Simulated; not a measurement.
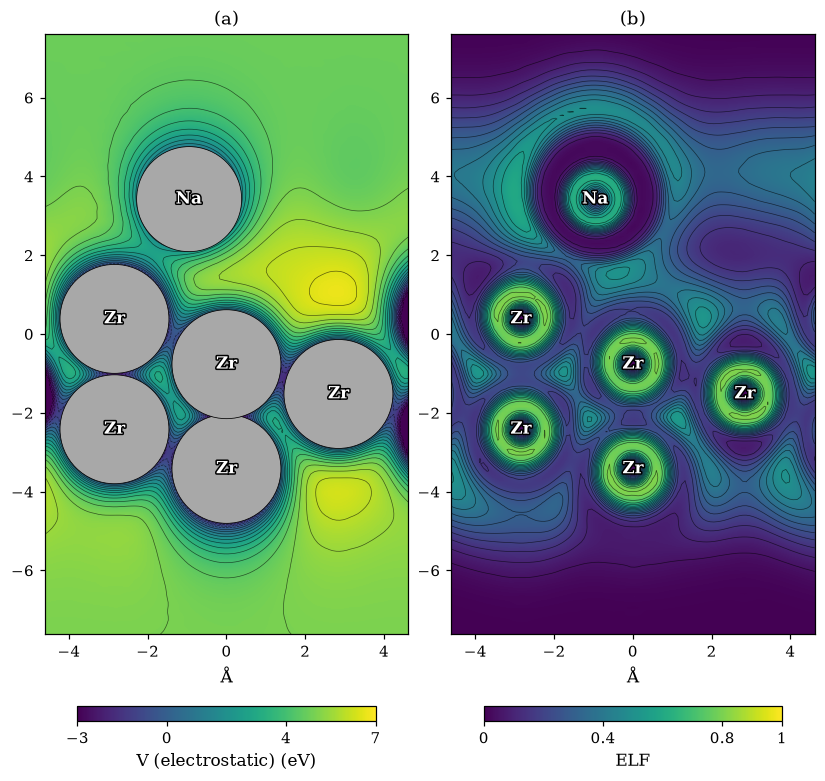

Figure 1: NaZr5 (slab). (a) electrostatic potential (local pseudopotential plus Hartree) felt by an electron; (b) ELF on the (110) plane of the calculation cell, a cut from vacuum to vacuum. Grey discs cover the atomic cores in the potential map.

Not relaxed (largest force 0.8 eV/Å); computed without spin polarisation.

These are results of DFT LDA, scalar-relativistic, plane waves, PAW, not measurements.

In a PAW calculation such maps are meaningful between the atoms, not at the nuclei.

What do the fields say about this system?

Answer. The plane passes through Zr and Na nuclei.
Zr–Zr (2.66 Å): the ELF is about 0.20 at the midpoint: no shared electron pair shows on this line.
Na–Zr (3.58 Å): the ELF is about 0.30 at the midpoint (no shared electron pair shows on this line).
Zr–Zr (2.80 Å): the ELF is about 0.20 at the midpoint (no localised pair shows between them).
Zr–Zr (2.94 Å): the ELF is about 0.15 at the midpoint: no shared electron pair shows on this line.
Zr–Zr (3.02 Å): the ELF is about 0.20 at the midpoint (no localised pair shows between them).
The features right at Zr and Na lie inside the PAW spheres, where the map follows smoothed inner orbitals and isn't to be read closely.

Does the calculation make it a metal, or give it a gap?

Answer. It is metallic or semimetallic at this level of theory: no gap opens.

The LDA single point behind this (6 atoms in its input) needed 32 s on one thread of Arm Neoverse V1. Command: `dft run input.yaml --threads 1 --pin off --max-ram 3072MiB --backend cpu --events-out ev --progress --plain --runs-dir out`. The host was shared with other jobs. The program was a development build.
